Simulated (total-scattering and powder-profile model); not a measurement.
# GaSb: G(r) from the crystal structure

GaSb, cubic, space group F4̄3m (No. 216), with a = 6.118 Å. Total scattering of X-rays by this structure would give the G(r) below, computed and cut at Q = 27 Å⁻¹.

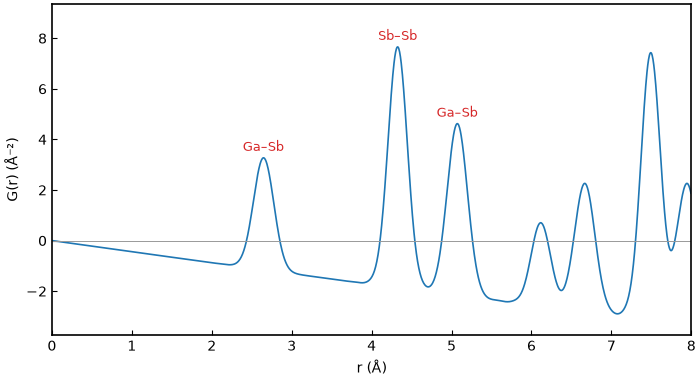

The first peak, at 2.65 Å, comes from Ga–Sb pairs: in the structure Ga has four Sb neighbours at 2.65 Å. Next come Ga–Ga pairs at 4.33 Å and Sb–Sb pairs at 4.33 Å. Below the first distance there are no pairs, so G(r) falls along −4πρ₀r, here with ρ₀ = 0.035 atoms/Å³. With X-rays a pair counts by the product of its electrons: Sb–Sb weighs 2.7 times as much as Ga–Ga.

```
 pair  distance (Å)  neighbours per first atom
Ga–Sb          2.65                          4
Ga–Ga          4.33                         12
Sb–Sb          4.33                         12
Ga–Sb          5.07                         12
```
